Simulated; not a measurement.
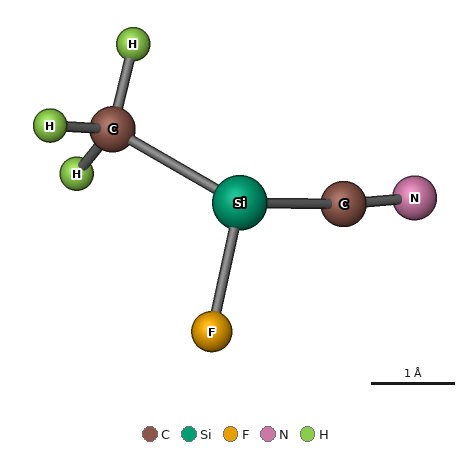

**Figure 1.** The input geometry (ball-and-stick view, seen at a tilt). Bond lengths as drawn: C–H 1.11 Å, C–N 1.18 Å, C–Si 1.86 to 1.87 Å and F–Si 1.64 Å.

C$_{2}$H$_{3}$FNSi: geometry relaxation

System: C$_{2}$H$_{3}$FNSi, multiplicity 2.
Method: UKS PBE0-D4/def2-TZVP.

The geometry: PBE-D4/def2-SVP start.

**Input**
```yaml
crystal:
  periodic: [false, false, false]
  atoms:
    - {symbol: C, position_ang: [-0.729388, -0.697572, 0.619239]}
    - {symbol: Si, position_ang: [0.652930, 0.551086, 0.411754]}
    - {symbol: F, position_ang: [2.115576, -0.177041, 0.572703]}
    - {symbol: C, position_ang: [0.585509, 1.279012, -1.298351]}
    - {symbol: N, position_ang: [0.501847, 1.846558, -2.325498]}
    - {symbol: H, position_ang: [-0.597359, -1.519548, -0.115758]}
    - {symbol: H, position_ang: [-0.727323, -1.127181, 1.640238]}
    - {symbol: H, position_ang: [-1.709591, -0.212414, 0.439772]}
basis:
  gaussian: {orbitals: def2-TZVP}
magnetization: {spin_polarized: true, initial_magnetization: 1}
hamiltonian: {xc: pbe0, dispersion: d4}
relax: {f_tol: 0.005, max_steps: 150}
```

Launched with:
```bash
dft run in.yaml --threads 4 --pin off --events-out ev --progress --plain --max-ram 10444MiB
```

**The program's output**
```
Functional definition: PBE0
  name "PBE0"
  cite "Adamo & Barone, J. Chem. Phys. 110, 6158 (1999) doi:10.1063/1.478522"
  cite "Perdew, Burke & Ernzerhof, Phys. Rev. Lett. 77, 3865 (1996) doi:10.1103/PhysRevLett.77.3865"
  parent pbe
  parameter a = 0.25
  parameter kappa = 0.804
  parameter beta = 0.06672455060314922
  exchange = (1 - a)*pbe_x(kappa = kappa, mu = beta*pi^2/3) + a*exact_x
  correlation = pbe_c(beta = beta)
1071 factors; their error is unknown
mean field evaluation 1: about -14190.4504 eV, gradient 4.7e1 eV
mean field evaluation 2: about -14173.7250 eV, gradient 7.4e1 eV
mean field evaluation 4: about -14200.0349 eV, gradient 5.1e0 eV
mean field evaluation 8: about -14200.1465 eV, gradient 2.4e-1 eV
mean field evaluation 16: about -14200.1958 eV, gradient 2.4e-3 eV
mean field -14200.19581997 eV, -521.8475711453 hartree, gradient 2.6e-5 eV, S^2 0.753092; 0 other end points of the search recorded, 0 dependent functions left out
the calculation of the forces begins
reference -14200.19584774 eV, -521.8475721659 hartree; 23, 22 occupied and 156, 157 virtual orbitals, 1071 factors
relax step   1: F+E_penalty+E_count = -14200.33277361 eV  Δ(F+E_penalty+E_count) = +0.000e0 eV  max|allowed force component| = 2.226e0 eV/Å  Δτ_max = 0.0000 Å  (38 SCF iters, accepted)
these checks for a lower state are left out or cut short: starts, cluster_reference, orbital_swaps, neighbouring_geometries, increment
1071 factors; their error is unknown
mean field -14200.26299232 eV, -521.8500396838 hartree, gradient 2.5e-5 eV, S^2 0.752711; 0 other end points of the search recorded, 0 dependent functions left out
the calculation of the forces begins
reference -14200.26301999 eV, -521.8500407006 hartree; 23, 22 occupied and 156, 157 virtual orbitals, 1071 factors
relax step   2: F+E_penalty+E_count = -14200.40083979 eV  Δ(F+E_penalty+E_count) = -6.807e-2 eV  max|allowed force component| = 7.400e-1 eV/Å  Δτ_max = 0.0324 Å  (43 SCF iters, accepted)
these checks for a lower state are left out or cut short: starts, cluster_reference, orbital_swaps, neighbouring_geometries, increment
1071 factors; their error is unknown
mean field evaluation 32: about -14200.2279 eV, gradient 7.1e-3 eV
mean field -14200.27642370 eV, -521.8505332779 hartree, gradient 1.9e-5 eV, S^2 0.752737; 0 other end points of the search recorded, 0 dependent functions left out
the calculation of the forces begins
reference -14200.27645141 eV, -521.8505342963 hartree; 23, 22 occupied and 156, 157 virtual orbitals, 1071 factors
relax step   3: F+E_penalty+E_count = -14200.41452361 eV  Δ(F+E_penalty+E_count) = -1.368e-2 eV  max|allowed force component| = 1.111e-1 eV/Å  Δτ_max = 0.0217 Å  (40 SCF iters, accepted)
these checks for a lower state are left out or cut short: starts, cluster_reference, orbital_swaps, neighbouring_geometries, increment
1071 factors; their error is unknown
mean field -14200.27671351 eV, -521.8505439283 hartree, gradient 1.8e-5 eV, S^2 0.752751; 0 other end points of the search recorded, 0 dependent functions left out
the calculation of the forces begins
reference -14200.27674123 eV, -521.8505449468 hartree; 23, 22 occupied and 156, 157 virtual orbitals, 1071 factors
relax step   4: F+E_penalty+E_count = -14200.41488762 eV  Δ(F+E_penalty+E_count) = -3.640e-4 eV  max|allowed force component| = 1.780e-2 eV/Å  Δτ_max = 0.0044 Å  (41 SCF iters, accepted)
these checks for a lower state are left out or cut short: starts, cluster_reference, orbital_swaps, neighbouring_geometries, increment
1071 factors; their error is unknown
mean field -14200.27677226 eV, -521.8505460872 hartree, gradient 2.4e-5 eV, S^2 0.752755; 0 other end points of the search recorded, 0 dependent functions left out
the calculation of the forces begins
reference -14200.27679998 eV, -521.8505471060 hartree; 23, 22 occupied and 156, 157 virtual orbitals, 1071 factors
relax step   5: F+E_penalty+E_count = -14200.41492377 eV  Δ(F+E_penalty+E_count) = -3.616e-5 eV  max|allowed force component| = 7.049e-3 eV/Å  Δτ_max = 0.0026 Å  (31 SCF iters, accepted)
these checks for a lower state are left out or cut short: starts, cluster_reference, orbital_swaps, neighbouring_geometries, increment
1071 factors; their error is unknown
mean field -14200.27677485 eV, -521.8505461825 hartree, gradient 1.5e-5 eV, S^2 0.752753; 0 other end points of the search recorded, 0 dependent functions left out
the calculation of the forces begins
reference -14200.27680257 eV, -521.8505472013 hartree; 23, 22 occupied and 156, 157 virtual orbitals, 1071 factors
relax step   6: F+E_penalty+E_count = -14200.41493766 eV  Δ(F+E_penalty+E_count) = -1.389e-5 eV  max|allowed force component| = 4.358e-3 eV/Å  Δτ_max = 0.0029 Å  (30 SCF iters, accepted)
1071 factors; their error is unknown
mean field evaluation 64: about -14200.2256 eV, gradient 7.5e-1 eV
```

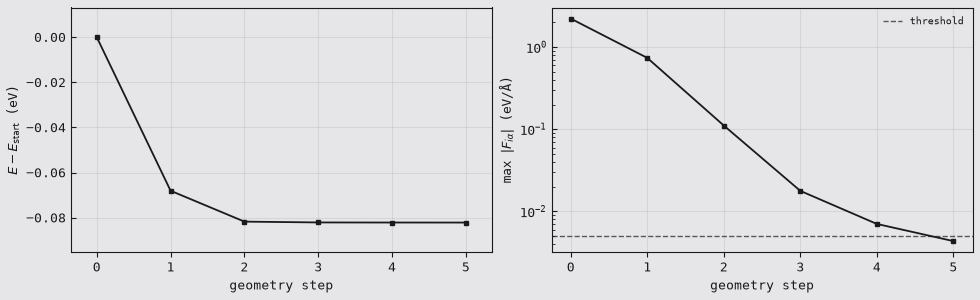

**Figure 2.** Progress of the relaxation, step by step (the first geometry is step 0 here and step 1 in the log).

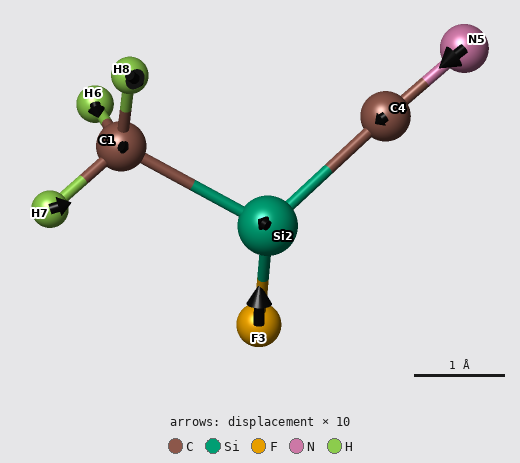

**Figure 3.** The starting structure with the displacements as black arrows, magnified 10 times (ball-and-stick view, seen at a tilt). The two geometries are laid on each other by the best rigid fit. F3 moves most after the best rigid fit: 0.049 Å. By element the largest moves are F 0.049 Å, N 0.038 Å, H 0.030 Å, Si 0.015 Å, C 0.015 Å. Among the contacts that change: Si2–F3 1.642 → 1.597 Å, C4–N5 1.176 → 1.154 Å, C1–Si2 1.874 → 1.853 Å, C1–H6 1.111 → 1.094 Å. Over 5 geometry steps the energy falls by 0.082 eV. The largest force component goes from 2.2 to 0.0044 eV/Å. (Atoms are counted from 1 in the order of the input.)

```
mean field -14200.27677485 eV, -521.8505461825 hartree, gradient 1.8e-5 eV, S^2 0.752753; 1 other end points of the search recorded, 0 dependent functions left out
the calculation of the forces begins
reference -14200.27680257 eV, -521.8505472013 hartree; 23, 22 occupied and 156, 157 virtual orbitals, 1071 factors
Total energy: -14200.41496539 eV, -521.8556245910 hartree
Atom 0 at    -0.720071    -0.694714     0.614586 Å, force    -0.000213    -0.004358     0.001916 eV/Å
Atom 1 at     0.648158     0.537442     0.407396 Å, force    -0.002360     0.000411     0.000819 eV/Å
Atom 2 at     2.073131    -0.168594     0.549192 Å, force     0.001133    -0.000568    -0.001616 eV/Å
Atom 3 at     0.585762     1.270804    -1.285939 Å, force     0.001815     0.002979     0.001771 eV/Å
Atom 4 at     0.501086     1.829683    -2.291991 Å, force    -0.000936    -0.002199    -0.000968 eV/Å
Atom 5 at    -0.589714    -1.510998    -0.101938 Å, force     0.000464     0.001101     0.000516 eV/Å
Atom 6 at    -0.723730    -1.107282     1.624658 Å, force    -0.000522     0.001292    -0.001503 eV/Å
Atom 7 at    -1.682420    -0.213441     0.428135 Å, force     0.000620     0.001342    -0.000936 eV/Å
Dipole moment:    -0.353284    -0.378615     0.614120 e Å
```

**Trajectory as extended XYZ (Å, eV, eV/Å), 6 frames, from step=1 to step=6**
```
8
Properties=species:S:1:pos:R:3:forces:R:3 step=1 energy=-14200.33277
C    -0.7294   -0.6976    0.6192   -0.1121  -0.1590   0.0281
Si    0.6529    0.5511    0.4118    0.8165  -0.7186  -0.0378
F     2.1156   -0.1770    0.5727   -1.2113   0.5958  -0.1820
C     0.5855    1.2790   -1.2984   -0.1055   1.0904  -1.9590
N     0.5018    1.8466   -2.3255    0.1677  -1.2257   2.2257
H    -0.5974   -1.5195   -0.1158   -0.0580   0.4014   0.3495
H    -0.7273   -1.1272    1.6402    0.0161   0.2240  -0.4982
H    -1.7096   -0.2124    0.4398    0.4866  -0.2083   0.0737
8
Properties=species:S:1:pos:R:3:forces:R:3 step=2 energy=-14200.40084
C    -0.7245   -0.6950    0.6161    0.0089   0.0147   0.0124
Si    0.6442    0.5509    0.4127    0.6030  -0.4943  -0.0257
F     2.0897   -0.1750    0.5553   -0.7400   0.3909  -0.0776
C     0.5839    1.2725   -1.2914    0.0294  -0.0448   0.1635
N     0.5033    1.8273   -2.2994   -0.0101   0.0194  -0.0579
H    -0.5899   -1.5076   -0.1106   -0.0119   0.1195   0.0990
H    -0.7220   -1.1168    1.6271   -0.0043   0.0621  -0.1393
H    -1.6924   -0.2133    0.4344    0.1249  -0.0676   0.0257
8
Properties=species:S:1:pos:R:3:forces:R:3 step=3 energy=-14200.41452
C    -0.7223   -0.6960    0.6170    0.0331   0.0509  -0.0227
Si    0.6429    0.5407    0.4063    0.0973  -0.0643   0.0093
F     2.0702   -0.1683    0.5485   -0.0915   0.0505  -0.0050
C     0.5877    1.2711   -1.2892   -0.0054  -0.0525   0.1111
N     0.5081    1.8301   -2.2946   -0.0071   0.0484  -0.0977
H    -0.5892   -1.5067   -0.1040   -0.0066  -0.0269  -0.0130
H    -0.7194   -1.1118    1.6248   -0.0002  -0.0072   0.0208
H    -1.6858   -0.2164    0.4355   -0.0196   0.0010  -0.0028
8
Properties=species:S:1:pos:R:3:forces:R:3 step=4 energy=-14200.41489
C    -0.7209   -0.6947    0.6151    0.0079   0.0121  -0.0036
Si    0.6460    0.5395    0.4080   -0.0023  -0.0137  -0.0071
F     2.0702   -0.1682    0.5491    0.0080   0.0009   0.0056
C     0.5865    1.2698   -1.2867   -0.0041   0.0178  -0.0066
N     0.5043    1.8285   -2.2931   -0.0002  -0.0094   0.0063
H    -0.5895   -1.5079   -0.1045   -0.0023  -0.0029   0.0018
H    -0.7201   -1.1096    1.6240   -0.0048  -0.0043   0.0037
H    -1.6844   -0.2146    0.4323   -0.0021  -0.0005  -0.0001
8
Properties=species:S:1:pos:R:3:forces:R:3 step=5 energy=-14200.41492
C    -0.7206   -0.6948    0.6150    0.0040  -0.0001  -0.0023
Si    0.6471    0.5380    0.4070   -0.0070   0.0024   0.0008
F     2.0718   -0.1681    0.5494    0.0070  -0.0034   0.0002
C     0.5864    1.2706   -1.2868   -0.0011   0.0062  -0.0015
N     0.5031    1.8299   -2.2928   -0.0005  -0.0054   0.0030
H    -0.5900   -1.5099   -0.1029   -0.0020  -0.0010   0.0019
H    -0.7219   -1.1084    1.6246   -0.0014   0.0001  -0.0011
H    -1.6837   -0.2144    0.4305    0.0010   0.0012  -0.0010
8
Properties=species:S:1:pos:R:3:forces:R:3 step=6 energy=-14200.41494
C    -0.7201   -0.6947    0.6146   -0.0002  -0.0044   0.0019
Si    0.6482    0.5374    0.4074   -0.0024   0.0004   0.0008
F     2.0731   -0.1686    0.5492    0.0011  -0.0006  -0.0016
C     0.5858    1.2708   -1.2859    0.0018   0.0030   0.0018
N     0.5011    1.8297   -2.2920   -0.0009  -0.0022  -0.0010
H    -0.5897   -1.5110   -0.1019    0.0005   0.0011   0.0005
H    -0.7237   -1.1073    1.6247   -0.0005   0.0013  -0.0015
H    -1.6824   -0.2134    0.4281    0.0006   0.0013  -0.0009
```

**Results in brief**

```tsv
quantity	value
outcome	converged
total energy	−14200.4150 eV
mean-field energy	−14200.2768 eV
dispersion energy	−0.1382 eV
⟨S²⟩	0.753
SCF solution under orbital rotations	stable
largest force (length of the vector) at the end	0.005 eV/Å
dipole moment	3.86 D
hardware	4 threads of Intel Xeon @ 2.80GHz, 23 GiB of memory available, shared host
wall time	18 s (CPU time 62 s)
peak memory	0.5 GiB
```
